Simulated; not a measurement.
# Lattice dynamics of YAs (Fm-3m), part 2 of 2

How does YAs (Fm-3m) vibrate, and is this structure a minimum?

DFT PBEsol, scalar-relativistic, plane waves, PAW; PAW set soft_1.

So far. Step 3 (Tight relaxation): The forces vanish by symmetry and the pressure is 0.000 GPa, within the tolerances set. The cell now holds 23.74 Å³/atom. Step 4 (Modes at Γ): Before it was imposed, the acoustic sum rule was missed by 3.9e-5 eV/Å². Small misses are needed for a sound result but don't prove that mesh and cutoff are converged. The lowest optical mode is real, 189 cm⁻¹. The relaxed cell has a = 5.748 Å (conventional setting).

The database entry behind the starting cell differs from later determinations by our own check (about 0.4 % long), so it need not match the best structure at ambient conditions.

## Step 5: The dispersion

Stability and thermal properties need the whole zone. Linear response on a 4×4×4 q mesh gives force constants as far as a supercell of that size would.

Contents of input.yaml:

```yaml
crystal:
  lattice:
    - [0.0, 2.8740814687, 2.8740814687]
    - [2.8740814687, 0.0, 2.8740814687]
    - [2.8740814687, 2.8740814687, 0.0]
  atoms:
    - { symbol: "Y", position: [0.5, 0.5, 0.5] }
    - { symbol: As, position: [0.0, 0.0, 0.0] }
kpoints:
  mp_grid: { grid: [12, 12, 12] }
hamiltonian:
  xc: pbesol
  pseudopotentials: { kind: paw, paw: { folder: soft_1 }, xc_functional: pbe }
scf:
  occupations: { method: methfessel_paxton, width: 0.2 }
output:
  eigenvalues: true
phonons:
  method: dfpt
  qmesh: [4, 4, 4]
  temperatures: { t_max: 1000, t_step: 50 }
  qpath:
    path:
      - [[0.0, 0.0, 0.0], [0.5, 0.0, 0.5], [0.625, 0.25, 0.625]]
      - [[0.375, 0.375, 0.75], [0.0, 0.0, 0.0], [0.5, 0.5, 0.5], [0.5, 0.25, 0.75], [0.5, 0.0, 0.5]]
    npoints: 10
```

Launch:

```console
$ dft run input.yaml --threads 4 --pin off --max-ram 10240MiB --backend cpu --events-out ev --progress --plain --runs-dir out
```

Numbers of over 12 decimals in the logs are rounded to 6 here.

The program printed:

```text
[...]
Crystal: 2 atoms, lattice volume = 47.482 Å³
Basis set: ecut = 420 eV, 941 PW (Γ), exchange–correlation on 60×60×60 points (8 copies of the dense FFT grid, shifted against one another)
Bands: 17, of which v1, the nominal top of the filled ones, is band 13 counted from 1 (12 counted from 0)
Symmetry: 48 space group operations
k-points: 72 of 1728
[...]
SCF iter   1: F=—  HF=-8611.483991 eV  |F-HF|=—  |Δ(HF+E_count)|=         —  Δρ=3.54e-2  dr2=5.34e-1  ethr=3.10e-3  ⟨swp⟩=5.3  Hψ=5458  notcnv=0
[...]
SCF iter  10: F=-8611.309618 eV  HF=-8611.309618 eV  |F-HF|=0.00e0  |Δ(HF+E_count)|=    0.00e0  S|Δr|=    0.00e0  Δρ=1.78e-8  dr2=7.60e-14  ethr=1.00e-12  ⟨swp⟩=5.2  Hψ=4840  notcnv=0
[...]
SCF 1 converged in 10 iterations: F = -8611.309618 eV  dr2 = 7.60e-14
[...]
SCF iter   6: F=-8611.309618 eV  HF=-8611.309618 eV  |F-HF|=3.64e-12  |Δ(HF+E_count)|=  3.64e-12  S|Δr|=    0.00e0  Δρ=7.58e-8  dr2=4.40e-12  ethr=1.00e-12  ⟨swp⟩=2.2  Hψ=2397  notcnv=0
SCF 2 converged in 6 iterations: F = -8611.309618 eV  dr2 = 4.40e-12
phonons: the bands overlap, so this run is a metal and interpolates without the dipole-dipole term. If the crystal is really an insulator or semiconductor, its LO-TO splitting is missing
NSCF: frozen V_eff on 72 k-points
[...]
DFPT response loops at q = (0, 0, 0) (fractional): preconditioner auto → Kerker (q_TF=auto, 2.468 Å⁻¹) (partly filled bands, converged f_vac=0.000); β = 1.00, the filter's whole step (`scf.mixing.beta` (0.50) is not read by the response loops under this deck's `scf.mixing.preconditioner`; to damp them name `kerker` or `kerker_dos`, under which they read `scf.mixing.beta`, and type it under 1.00, their step now; both keys bind the ground state too); Broyden in place of MSR1
[...]
SCF converged after 10 iterations
[...]
Free energy (F): -8611.309618 eV
[...]
Internal energy: -8611.309545 eV  (E = F + TS)
E sigma→0 (E₀):  -8611.309600 eV
Entropy (-TS):   -0.000073 eV (-0.037 meV/atom)
Fermi energy:    10.641111 eV
[...]
--- Band table (eV; the first three rows and the last of 72) ---
  k-point 0: bands = [... 9 lower, -0.4308, 11.1773, 11.1773, 11.1773, 12.0106, 12.0106, 12.0106, 12.8352]
  k-point 1: bands = [... 9 lower, -0.3488, 10.4081, 10.7082, 10.7082, 12.1792, 12.1792, 12.3027, 13.3741]
  k-point 2: bands = [... 9 lower, -0.1152, 9.2184, 10.0036, 10.0036, 12.5030, 12.5030, 12.5154, 14.4548]
  k-point 71: bands = [... 9 lower, 0.8212, 8.2119, 8.2119, 8.2820, 13.4470, 13.4470, 14.5586, 15.2515]
--- Phonons (Γ-DFPT): 2 representative perturbations + reference (Σ response iterations 6) ---
  ASR residual: 3.559e-5 → 0.000e0 eV/Å²; symmetrization residual: 1.237e-5 eV/Å²
  ASR residual per site (eV/Å²): 1.96e-5 3.56e-5
  Γ frequencies (cm⁻¹): 0.00 0.00 0.00 188.54 188.54 188.54
--- Phonons (arbitrary-q DFPT): 8 irreducible q on the 4×4×4 mesh ---
  q = [0.0000, 0.0000, 0.0000] (star 1, of the zone-centre solve; hermiticity 4.66e-6, symmetrization 4.10e-12): -0.00 -0.00 0.00 188.54 188.54 188.54
  q = [0.0000, 0.0000, 0.2500] (star 8, 2 solved perturbations on 936 of 1728 k-point pairs; hermiticity 1.30e-6, symmetrization 1.45e-12): 83.43 83.43 116.90 182.96 182.96 224.21
[...]
q = [0.0000, 0.2500, 0.2500] (star 6, 4 solved perturbations in 1608 linear systems a pass and spin channel, the states on 510 of 1728 k-point pairs; hermiticity 4.17e-6, symmetrization 5.20e-13): 65.46 65.46 144.89 191.02 191.02 191.49
[...]
sum rule: each row above includes the acoustic sum rule's correction from the zone centre's row sums; it moved no ω² by more than (0.36 cm⁻¹)²
  mesh force constants: q→R imaginary residual 3.67e-18; ASR residual 3.559e-5 → 0.000e0 eV/Å²; symmetrization residual 6.217e-15 eV/Å²
  interpolated dispersion: 62 rows × 6 modes
  density of states and harmonic sums: on the 20×20×20 q-mesh, interpolated from the force constants of a 4×4×4 supercell (no non-analytic term)
  largest difference from the sums on the solved wave vectors: F 1.23e-2 eV, S 1.63e-5 and C_V 4.01e-6 eV/K
  zero-point energy: 0.057569 eV/cell   skipped modes (ω ≤ 0): 3   left out of the sums: 6.25e-5 of the cell's modes: C_V's classical limit lies that fraction below 3 k_B per atom; for a crystal, a wire or a layer, F and S can be off by more, and a phonons.interpolated_qmesh denser along its periods is the remedy for the sampling
```

Wall time 4.3 min (4 threads of Arm Neoverse V2, shared host); peak memory 3.1 GiB; 17 min of CPU time.

Numbers from this step:

```
sum-rule residual before enforcement                    : 3.56e-5 eV/Å²
lowest frequency on the path                            : 0 cm⁻¹
highest frequency on the path or at a solved wavevector : 227.5 cm⁻¹
mean frequency                                          : 154.8 cm⁻¹
Debye temperature (second moment)                       : 298 K
logarithmic mean frequency                              : 147.6 cm⁻¹
lowest mode on the q mesh (acoustic modes at Γ apart)   : 65.46 cm⁻¹
zero-point energy per atom                              : 28.78 meV
heat capacity at 300 K                                  : 23.75 J/(mol atoms K)
vibrational entropy at 300 K                            : 34.16 J/(mol atoms K)
```

Frequencies (cm⁻¹) solved at each irreducible wavevector; negative means imaginary. Frequencies by wavevector, by row:

```csv
q in reciprocal lattice units,star,mode 1,mode 2,mode 3,mode 4,mode 5,mode 6
0 0 0,1,0,0,0,188.5,188.5,188.5
0 0 0.25,8,83.4,83.4,116.9,183,183,224.2
0 0 -0.5,4,134.7,134.7,161.3,161.3,192.4,206.4
0 0.25 0.25,6,65.5,65.5,144.9,191,191,191.5
0 0.25 -0.5,24,113.4,124.5,144,177.5,190.3,204.8
0 0.25 -0.25,12,90.3,131.4,167.1,173.7,195.7,197.9
0 -0.5 -0.5,3,94.1,94.1,120.2,180.3,180.3,202
0.25 -0.5 -0.25,6,109.2,109.2,164.6,176.3,198.7,198.7
```

Interpolated from a 4×4×4 q mesh. Phonon branches along the path, in cm⁻¹:

| point | branch 1 | branch 2 | branch 3 | branch 4 | branch 5 | branch 6 |
| --- | --- | --- | --- | --- | --- | --- |
| Γ | 0 | 0 | 0 | 188 | 188 | 188 |
| X | 94 | 94 | 120 | 180 | 180 | 202 |
| U | 114 | 120 | 138 | 175 | 200 | 201 |
| jump to K | 114 | 120 | 138 | 175 | 200 | 201 |
| Γ | 0 | 0 | 0 | 188 | 188 | 188 |
| L | 135 | 135 | 161 | 161 | 192 | 206 |
| W | 109 | 109 | 165 | 176 | 199 | 199 |
| X | 94 | 94 | 120 | 180 | 180 | 202 |

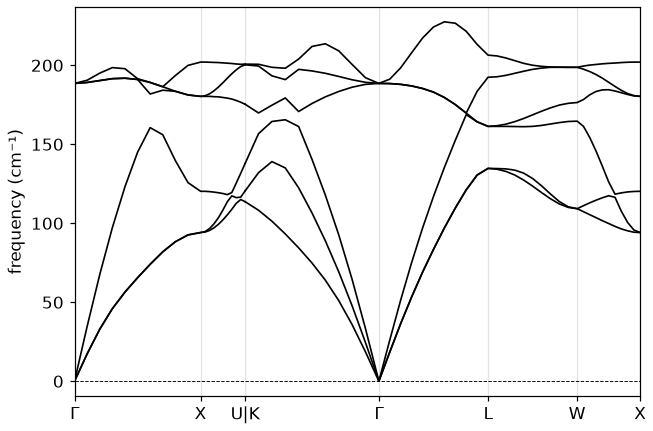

Phonon branches along the path.

The phonon density of states has structure finer than the step of the table below, so its rows give means over 20 cm⁻¹, whole bins alone (the curve runs from 1 to 227 cm⁻¹). Peaks (cm⁻¹: height): 133.0: 0.0445, 161.0: 0.0672, 191.0: 0.0848, 199.0: 0.133.

Tetrahedra on a 20×20×20 mesh, mean over bins of 2 cm-1. Interpolated from a 4×4×4 q mesh. Phonon density of states against wavenumber; means over each step:

| wavenumber (cm⁻¹) | phonon density of states (1/cm⁻¹/cell) |
| --- | --- |
| 20 | 3.9e-4 |
| 40 | 0.00202 |
| 60 | 0.00624 |
| 80 | 0.0150 |
| 100 | 0.0320 |
| 120 | 0.0408 |
| 140 | 0.0241 |
| 160 | 0.0345 |
| 180 | 0.0682 |
| 200 | 0.0651 |

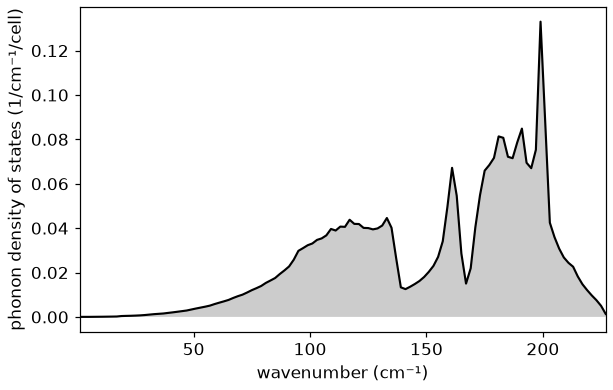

Phonon density of states, plotted against wavenumber.

The partial phonon density of states has structure finer than the step of the table below, so its rows give means over 10 cm⁻¹, whole bins alone (the curve runs from -10 to 244 cm⁻¹). Peaks (cm⁻¹: height): As 101.9: 0.0157, 162.7: 0.0314, 199.4: 0.0569; Y 133.9: 0.0354, 161.1: 0.0244, 199.4: 0.0448.

Phonopy on the run's constants, 17x17x17 mesh, Gaussian sigma 2.0 cm-1. Interpolated from a 4×4×4 q mesh. The partial phonon density of states by wavenumber; means over each step; values in 1/cm⁻¹/cell:

```csv
wavenumber (cm⁻¹),As,Y
0,2.7e-5,3.1e-5
10,1.5e-6,1.5e-6
20,2.5e-4,3.0e-4
30,3.6e-4,4.3e-4
40,9.8e-4,0.00121
50,0.00161,0.00201
60,0.00279,0.00357
70,0.00417,0.00550
80,0.00623,0.00840
90,0.00956,0.0132
100,0.0136,0.0195
110,0.0145,0.0230
120,0.0143,0.0270
130,0.00958,0.0302
140,0.00606,0.0152
150,0.00865,0.0108
160,0.0233,0.0195
170,0.0303,0.0105
180,0.0472,0.0253
190,0.0446,0.0298
200,0.0430,0.0345
210,0.0127,0.0137
220,0.00560,0.00583
230,6.2e-4,6.5e-4
```

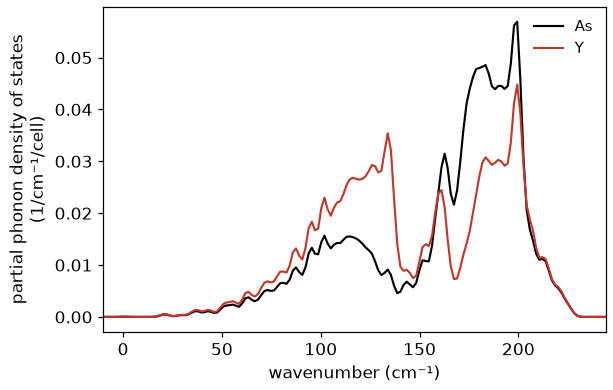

Partial phonon density of states, plotted against wavenumber.

Second derivatives of the energy by pair, one row for each kind of neighbour of each atom listed. Each entry sums the pair over the periodic images of the supercell that the q mesh stands for, and in a polar crystal it holds the long-range dipole part too. Force constants by pair, by row:

```
atom  neighbour  distance (Å)  third of the trace (eV/Å²)  along the pair's line (eV/Å²)
  Y1     itself             0                       7.756                              –
  Y1         As         2.874                     -0.9957                         -2.239
  Y1          Y         4.065                     -0.1178                        -0.8162
  Y1         As         4.978                     -0.0519                        -0.0296
  Y1          Y         5.748                     -0.1563                        -0.4325
  Y1         As         6.427                      0.0437                         0.1506
  Y1          Y          7.04                      0.0111                         0.0139
 As2     itself             0                       7.661                              –
 As2          Y         2.874                     -0.9957                         -2.239
 As2         As         4.065                     -0.0883                        -0.4533
 As2          Y         4.978                     -0.0519                        -0.0296
 As2         As         5.748                     -0.1476                        -0.4049
 As2          Y         6.427                      0.0437                         0.1506
 As2         As          7.04                      0.0081                         0.0032
```

Harmonic thermodynamic functions per atom, from the density of states. Interpolated from a 4×4×4 q mesh. Thermodynamic functions, by row:

```
T (K)  F_vib (meV/atom)  S (J/mol-atom/K)  C_V (J/mol-atom/K)
    0             28.78                 0                   0
   50             28.42             2.718               6.901
  100             24.94             10.93               16.66
  200              5.95             24.77               22.38
  300            -24.87             34.16               23.75
  400            -64.02             41.07               24.26
  500            -109.5             46.51                24.5
  600            -160.1             50.99               24.64
  700              -215              54.8               24.72
  800            -273.5              58.1               24.77
  900            -335.3             61.02               24.81
 1000            -399.9             63.64               24.83
```

Harmonic mean-square displacement, third of the trace. Interpolated from a 4×4×4 q mesh. Mean square displacements, by row:

```csv
T (K),Y1 U_eq (Å²),As2 U_eq (Å²)
0,0.00144,0.00154
100,0.00222,0.00225
300,0.00555,0.00546
600,0.01087,0.01065
```

Symmetry leaves 8 wavevectors to solve. The lowest mode among them, the acoustic zeros apart, lies at q = (0, 0.25, 0.25) and is real, 65.5 cm⁻¹.

## Step 6: What came out

| Quantity | Value |
| --- | --- |
| space group after relaxation (within 0.01 Å) | Fm-3m |
| volume per atom | 23.7 Å³ |
| electronic character | no gap on this mesh |
| highest optical mode at the zone centre (no LO-TO term) | 189 cm⁻¹ |
| lowest optical zone-centre mode | 189 cm⁻¹ |
| lowest mode on the q mesh (acoustic modes at Γ apart) | 65.5 cm⁻¹ |
| highest frequency on the path or at a solved wavevector | 228 cm⁻¹ |
| zero-point energy per atom | 28.8 meV |
| heat capacity at 300 K | 23.8 J/(mol atoms K) |
| vibrational entropy at 300 K | 34.2 J/(mol atoms K) |
| Debye temperature (second moment) | 298 K |
| imaginary modes on the 4×4×4 q mesh | none |

The structure is a minimum as far as tested: no mode is imaginary at the 8 irreducible wavevectors of the 4×4×4 mesh, and the softest away from the acoustic zeros lies at 65 cm⁻¹. The optical modes at Γ form one degenerate level at 189 cm⁻¹. With no gap, or one that is small against the smearing, the frequencies hang on the k mesh and the smearing, most of all near Kohn anomalies. The PAW files were made for PBE and serve the other functionals too. These are harmonic frequencies at zero temperature: anharmonic shifts, linewidths and thermal expansion are left out.

[Logs are printed without paths, hosts, clocks, repeated set-up lines and the standing remarks that a program may print on its own settings, such as how far it seeks lower states.]

[Hosts, paths, dates, database ids (printed as entryN), source tags and the programs' standing remarks are cut or masked in the printed files.]
